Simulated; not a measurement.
## Run report: Ge₂H₄O₆, geometry relaxation (part 1 of 2)

Ge₂H₄O₆, computed with RKS r2SCAN-D4/def2-SVP.

The geometry: GFN2-xTB start. Figures and captions count atoms from 1; the log counts them from 0 in places.

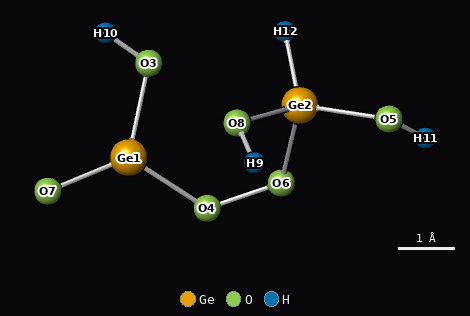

**Figure 1.** The input geometry (ball-and-stick view, seen at a tilt; atoms are numbered from 1 in the order of the input). Sticks mark near contacts. Bond lengths as drawn: Ge–H 1.47 Å, Ge–O 1.59 to 1.82 Å, H–O 0.95 to 0.96 Å and O–O 1.40 Å.

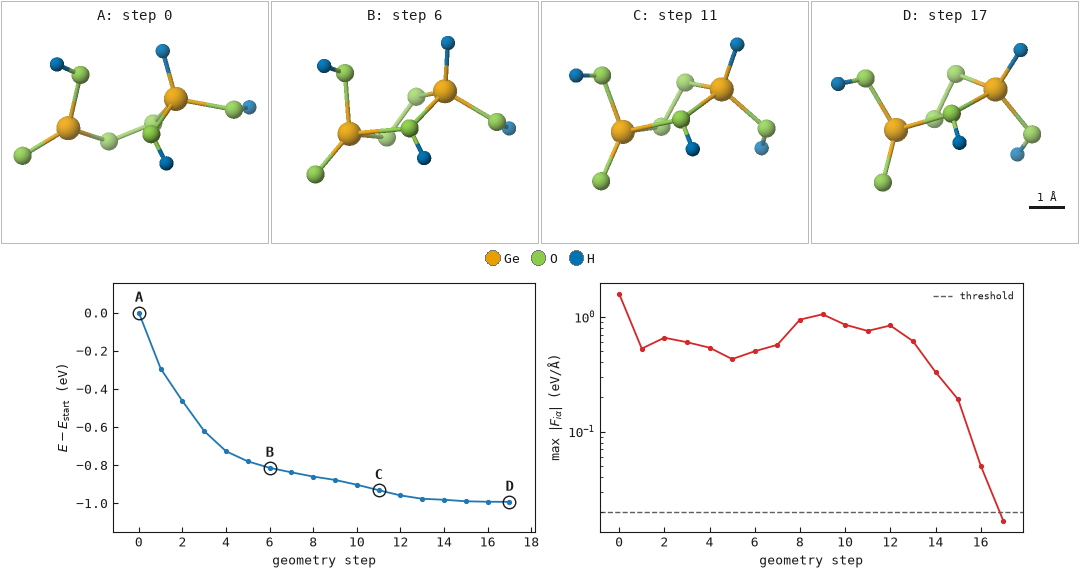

**Figure 2.** Frames of the relaxation (ball-and-stick view, seen at a tilt) above the curves, on which the letters mark them (the first geometry is step 0 here and step 1 in the log).

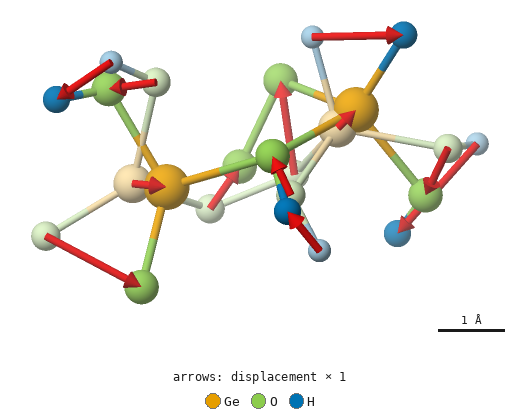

**Figure 3.** Start (faint) and end (solid) with the displacements as red arrows, at true length (ball-and-stick view, seen at a tilt). The two geometries are laid on each other by the best rigid fit. The energy falls by 0.992 eV in 17 geometry steps. The largest force component goes from 1.6 to 0.017 eV/Å. The atom that moves furthest after the best rigid fit is H11 (1.86 Å). Largest moves by element: H 1.86 Å, O 1.70 Å, Ge 0.55 Å. Among the contacts that change: Ge1–O8 2.844 → 2.087 Å, Ge2–O8 1.756 → 1.851 Å, Ge1–O4 1.746 → 1.841 Å, O4–O6 1.402 → 1.483 Å. New bonds form: Ge1–O8 (2.84 → 2.09 Å). Among the angles that change: Ge1–O4–O6 125.6° → 107.1°, Ge2–O6–O4 116.2° → 99.1°, O5–Ge2–O6 106.3° → 114.3°. (Atoms are counted from 1 in the order of the input.)

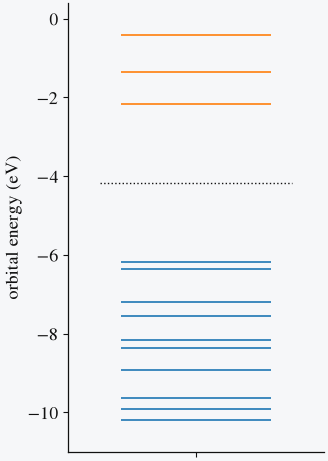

**Figure 4.** Orbital energies near the frontier; the dotted line parts filled from empty levels, and levels within 0.02 eV of each other stand side by side. Highest filled −6.20 eV, lowest empty −2.18 eV, 4.02 eV apart.

These pictures come from the run below.

**Input**
```yaml
crystal:
  periodic: [false, false, false]
  atoms:
    - {symbol: Ge, position_ang: [-1.126480, -1.661000, 0.380160]}
    - {symbol: Ge, position_ang: [0.742060, 0.907940, -0.402020]}
    - {symbol: O, position_ang: [-1.671030, -0.638540, -0.904980]}
    - {symbol: O, position_ang: [0.618720, -1.723320, 0.359760]}
    - {symbol: O, position_ang: [2.020750, 2.035800, -0.128100]}
    - {symbol: O, position_ang: [1.464410, -0.744500, -0.181680]}
    - {symbol: O, position_ang: [-2.069100, -2.593250, 1.249000]}
    - {symbol: O, position_ang: [-0.356080, 1.013640, 0.964410]}
    - {symbol: H, position_ang: [0.115220, 1.182080, 1.786910]}
    - {symbol: H, position_ang: [-2.622890, -0.663370, -1.008170]}
    - {symbol: H, position_ang: [2.885230, 1.802420, -0.458150]}
    - {symbol: H, position_ang: [-0.000800, 1.082100, -1.657140]}
basis:
  gaussian: {orbitals: def2-SVP}
hamiltonian: {xc: r2scan, dispersion: d4}
scf: {lower_state_search: "off"}
output: {orbitals: {seedname: orbitals}}
relax: {f_tol: 0.02, max_steps: 100}
```

Launch command:
```bash
dft run in.yaml --threads 4 --pin off --events-out ev --progress --plain --max-ram 4787MiB
```

**Log**
```
Functional definition: r2SCAN
  name "r2SCAN"
  cite "Furness, Kaplan, Ning, Perdew & Sun, J. Phys. Chem. Lett. 11, 8208 (2020) doi:10.1021/acs.jpclett.0c02405"
  cite "Furness, Kaplan, Ning, Perdew & Sun, J. Phys. Chem. Lett. 11, 9248 (2020) doi:10.1021/acs.jpclett.0c03077"
  parent r2scan
  parameter k0 = 0.174
  parameter k1 = 0.065
  parameter a1 = 4.9479
  exchange = r2scan_x(k0 = k0, k1 = k1, a1 = a1)
  correlation = r2scan_c
these checks for a lower state are left out or cut short: stability, starts, cluster_reference, orbital_swaps, neighbouring_geometries, increment
1792 factors; their error is unknown
mean field evaluation 1: about -125331.6731 eV, gradient 1.1e2 eV
mean field evaluation 2: about -125213.2449 eV, gradient 2.4e2 eV
mean field evaluation 4: about -125352.5022 eV, gradient 1.2e1 eV
mean field evaluation 8: about -125352.8038 eV, gradient 7.8e-1 eV
mean field evaluation 16: about -125352.7163 eV, gradient 4.9e-3 eV
mean field -125352.71627422 eV, -4606.6273559547 hartree, gradient 3.5e-6 eV, S^2 0.000000; 0 other end points of the search recorded, 0 dependent functions left out
the calculation of the forces begins
reference -125352.71628560 eV, -4606.6273563728 hartree; 58, 58 occupied and 110, 110 virtual orbitals, 1792 factors
relax step   1: F+E_penalty+E_count = -125352.80664921 eV  Δ(F+E_penalty+E_count) = +0.000e0 eV  max|allowed force component| = 1.585e0 eV/Å  Δτ_max = 0.0000 Å  (22 SCF iters, accepted)
these checks for a lower state are left out or cut short: stability, starts, cluster_reference, orbital_swaps, neighbouring_geometries, increment
1792 factors; their error is unknown
mean field evaluation 32: about -125353.0093 eV, gradient 1.0e-4 eV
mean field -125353.00926161 eV, -4606.6381230428 hartree, gradient 2.8e-6 eV, S^2 0.000000; 0 other end points of the search recorded, 0 dependent functions left out
[... from here on the field's lines of each further geometry are left out, up to the last ...]
relax step   2: F+E_penalty+E_count = -125353.09954622 eV  Δ(F+E_penalty+E_count) = -2.929e-1 eV  max|allowed force component| = 5.284e-1 eV/Å  Δτ_max = 0.1948 Å  (27 SCF iters, accepted)
relax step   3: F+E_penalty+E_count = -125353.27028146 eV  Δ(F+E_penalty+E_count) = -1.707e-1 eV  max|allowed force component| = 6.571e-1 eV/Å  Δτ_max = 0.1959 Å  (27 SCF iters, accepted)
relax step   4: F+E_penalty+E_count = -125353.42777092 eV  Δ(F+E_penalty+E_count) = -1.575e-1 eV  max|allowed force component| = 6.005e-1 eV/Å  Δτ_max = 0.1948 Å  (27 SCF iters, accepted)
relax step   5: F+E_penalty+E_count = -125353.53355927 eV  Δ(F+E_penalty+E_count) = -1.058e-1 eV  max|allowed force component| = 5.382e-1 eV/Å  Δτ_max = 0.1950 Å  (27 SCF iters, accepted)
relax step   6: F+E_penalty+E_count = -125353.58666918 eV  Δ(F+E_penalty+E_count) = -5.311e-2 eV  max|allowed force component| = 4.278e-1 eV/Å  Δτ_max = 0.1931 Å  (28 SCF iters, accepted)
relax step   7: F+E_penalty+E_count = -125353.62056611 eV  Δ(F+E_penalty+E_count) = -3.390e-2 eV  max|allowed force component| = 5.009e-1 eV/Å  Δτ_max = 0.1592 Å  (21 SCF iters, accepted)
relax step   8: F+E_penalty+E_count = -125353.64415132 eV  Δ(F+E_penalty+E_count) = -2.359e-2 eV  max|allowed force component| = 5.696e-1 eV/Å  Δτ_max = 0.1314 Å  (21 SCF iters, accepted)
relax step   9: F+E_penalty+E_count = -125353.66637975 eV  Δ(F+E_penalty+E_count) = -2.223e-2 eV  max|allowed force component| = 9.444e-1 eV/Å  Δτ_max = 0.1963 Å  (28 SCF iters, accepted)
relax step  10: F+E_penalty+E_count = -125353.68399119 eV  Δ(F+E_penalty+E_count) = -1.761e-2 eV  max|allowed force component| = 1.051e0 eV/Å  Δτ_max = 0.1590 Å  (22 SCF iters, accepted)
relax step  11: F+E_penalty+E_count = -125353.70912530 eV  Δ(F+E_penalty+E_count) = -2.513e-2 eV  max|allowed force component| = 8.533e-1 eV/Å  Δτ_max = 0.1483 Å  (21 SCF iters, accepted)
relax step  12: F+E_penalty+E_count = -125353.73780917 eV  Δ(F+E_penalty+E_count) = -2.868e-2 eV  max|allowed force component| = 7.533e-1 eV/Å  Δτ_max = 0.1463 Å  (21 SCF iters, accepted)
relax step  13: F+E_penalty+E_count = -125353.76522884 eV  Δ(F+E_penalty+E_count) = -2.742e-2 eV  max|allowed force component| = 8.398e-1 eV/Å  Δτ_max = 0.1950 Å  (28 SCF iters, accepted)
relax step  14: F+E_penalty+E_count = -125353.78288932 eV  Δ(F+E_penalty+E_count) = -1.766e-2 eV  max|allowed force component| = 6.141e-1 eV/Å  Δτ_max = 0.1350 Å  (21 SCF iters, accepted)
relax step  15: F+E_penalty+E_count = -125353.78805627 eV  Δ(F+E_penalty+E_count) = -5.167e-3 eV  max|allowed force component| = 3.301e-1 eV/Å  Δτ_max = 0.0757 Å  (22 SCF iters, accepted)
relax step  16: F+E_penalty+E_count = -125353.79591581 eV  Δ(F+E_penalty+E_count) = -7.860e-3 eV  max|allowed force component| = 1.906e-1 eV/Å  Δτ_max = 0.1074 Å  (20 SCF iters, accepted)
the calculation of the forces begins
reference -125353.70754006 eV, -4606.6637843024 hartree; 58, 58 occupied and 110, 110 virtual orbitals, 1792 factors
relax step  17: F+E_penalty+E_count = -125353.79851866 eV  Δ(F+E_penalty+E_count) = -2.603e-3 eV  max|allowed force component| = 5.048e-2 eV/Å  Δτ_max = 0.0191 Å  (22 SCF iters, accepted)
these checks for a lower state are left out or cut short: stability, starts, cluster_reference, orbital_swaps, neighbouring_geometries, increment
1792 factors; their error is unknown
mean field -125353.70789414 eV, -4606.6637973148 hartree, gradient 2.4e-6 eV, S^2 0.000000; 0 other end points of the search recorded, 0 dependent functions left out
the calculation of the forces begins
reference -125353.70790495 eV, -4606.6637977119 hartree; 58, 58 occupied and 110, 110 virtual orbitals, 1792 factors
relax step  18: F+E_penalty+E_count = -125353.79888782 eV  Δ(F+E_penalty+E_count) = -3.692e-4 eV  max|allowed force component| = 1.669e-2 eV/Å  Δτ_max = 0.0119 Å  (23 SCF iters, accepted)
Total energy: -125353.79889862 eV, -4606.6671416677 hartree
Atom 0 at    -0.832241    -1.201796     0.497725 Å, force     0.004194     0.016687    -0.003510 eV/Å
Atom 1 at     0.853822     1.171785    -0.689327 Å, force    -0.002937    -0.001916    -0.005859 eV/Å
Atom 2 at    -1.875982    -1.486532    -0.890612 Å, force    -0.006939    -0.007231     0.010305 eV/Å
Atom 3 at     0.867402    -1.275510    -0.204809 Å, force     0.003684    -0.006660     0.002375 eV/Å
Atom 4 at     2.158207     1.452109     0.439009 Å, force    -0.003137    -0.001542    -0.000946 eV/Å
Atom 5 at     0.866542    -0.449044    -1.436633 Å, force     0.001596     0.006166    -0.005982 eV/Å
Atom 6 at    -1.079357    -1.448976     2.101952 Å, force    -0.008651    -0.005134    -0.002823 eV/Å
Atom 7 at    -0.668916     0.871427     0.319848 Å, force    -0.003543    -0.003150     0.006817 eV/Å
Atom 8 at    -0.630899     1.177929     1.244040 Å, force    -0.000359    -0.001501    -0.004824 eV/Å
Atom 9 at    -2.753756    -1.756463    -0.582109 Å, force     0.006850     0.001639     0.000307 eV/Å
Atom 10 at     2.434952     0.615423     0.848404 Å, force     0.004754     0.001200     0.001081 eV/Å
Atom 11 at     0.660235     2.329649    -1.647486 Å, force     0.004487     0.001441     0.003059 eV/Å
Dipole moment:    -0.012900     0.845903    -0.320706 e Å
Checks for a lower state left out: stability, starts, cluster_reference, orbital_swaps, neighbouring_geometries, increment
```

**Trajectory as extended XYZ (Å, eV, eV/Å), 18 frames, from step=1 to step=18**
```
12
Properties=species:S:1:pos:R:3:forces:R:3 step=1 energy=-125352.80665
Ge   -1.1265   -1.6610    0.3802    0.6805   1.1052  -0.5847
Ge    0.7421    0.9079   -0.4020   -0.1238  -0.5615   0.3510
O    -1.6710   -0.6385   -0.9050    0.5540   0.5546  -0.9473
O     0.6187   -1.7233    0.3598    0.2960  -0.8678   0.6035
O     2.0208    2.0358   -0.1281    0.1811   0.6702   0.3829
O     1.4644   -0.7445   -0.1817    0.6983   0.7280  -0.8099
O    -2.0691   -2.5932    1.2490   -1.4565  -1.5789   1.5851
O    -0.3561    1.0136    0.9644   -0.6465  -0.1351   0.1832
H     0.1152    1.1821    1.7869    0.1700   0.0580   0.2973
H    -2.6229   -0.6634   -1.0082   -0.5752  -0.0058   0.0127
H     2.8852    1.8024   -0.4582    0.5802  -0.1826  -0.2036
H    -0.0008    1.0821   -1.6571   -0.3581   0.2157  -0.8701
12
Properties=species:S:1:pos:R:3:forces:R:3 step=2 energy=-125353.09955
Ge   -1.1200   -1.6212    0.4244   -0.1842   0.4553  -0.2045
Ge    0.7178    0.9373   -0.4112    0.1007  -0.4534  -0.1233
O    -1.6470   -0.7312   -0.9981    0.2214   0.1237  -0.3199
O     0.6399   -1.6973    0.3601    0.4324  -0.4300   0.4334
O     2.0453    2.0163   -0.0635    0.0738   0.3710   0.1988
O     1.4426   -0.7360   -0.3283   -0.0390   0.3709  -0.5284
O    -2.0657   -2.4884    1.4131   -0.3136  -0.3263   0.5206
O    -0.3868    0.9582    0.9725   -0.3535  -0.1565   0.0622
H     0.0882    1.0950    1.8056    0.0490  -0.0062   0.0722
H    -2.6136   -0.7044   -1.0546   -0.0188   0.0151   0.0576
H     2.9089    1.7733   -0.4154    0.0890  -0.1374  -0.0487
H    -0.0097    1.1984   -1.7045   -0.0571   0.1738  -0.1200
12
Properties=species:S:1:pos:R:3:forces:R:3 step=3 energy=-125353.27028
Ge   -1.0946   -1.5840    0.4671   -0.6571   0.1737   0.1938
Ge    0.6936    0.9301   -0.4386    0.2321  -0.3049  -0.3854
O    -1.5769   -0.7882   -1.0564   -0.2218  -0.1400   0.2381
O     0.6811   -1.6823    0.3940    0.5975   0.0961  -0.0483
O     2.0305    1.9936   -0.0047   -0.0701   0.0931   0.0732
O     1.4009   -0.7609   -0.4930   -0.6287  -0.0014   0.0110
O    -2.0553   -2.3589    1.5598    0.4351   0.3577  -0.3966
O    -0.4330    0.8646    0.9455   -0.0850  -0.1602   0.0805
H     0.0355    0.9995    1.7878   -0.0550  -0.0404  -0.0650
H    -2.5501   -0.6786   -1.0677    0.4711  -0.0315   0.0069
H     2.8975    1.7505   -0.3633   -0.1551  -0.0979   0.0543
H    -0.0293    1.3145   -1.7307    0.1372   0.0555   0.2373
12
Properties=species:S:1:pos:R:3:forces:R:3 step=4 energy=-125353.42777
Ge   -1.0568   -1.4812    0.5414   -0.4517   0.0636  -0.0901
Ge    0.6651    0.9138   -0.4813    0.4443  -0.2546  -0.5784
O    -1.5081   -0.8409   -1.0756   -0.2369  -0.0762   0.4588
O     0.7238   -1.6571    0.4048    0.5303   0.3607  -0.3973
O     1.9917    1.9537    0.0563   -0.1452  -0.0560   0.0432
O     1.3079   -0.7943   -0.6608   -0.6005   0.0065   0.4510
O    -2.0077   -2.2304    1.6572    0.3478   0.3830  -0.2911
O    -0.4697    0.7910    0.9067   -0.1499  -0.3003   0.1808
H    -0.0057    0.9115    1.7545   -0.0471   0.0085  -0.0359
H    -2.4741   -0.6936   -1.0845    0.3526  -0.0432  -0.0473
H     2.8643    1.6944   -0.2785   -0.1452  -0.0731   0.0777
H    -0.0307    1.4332   -1.7401    0.1015  -0.0190   0.2286
```

Timing: the r2SCAN-D4/def2-SVP relaxation behind this (12 atoms in its input) took 63 s (wall time) on 4 threads of Arm Neoverse V1. The host was shared, and the program was a development build.
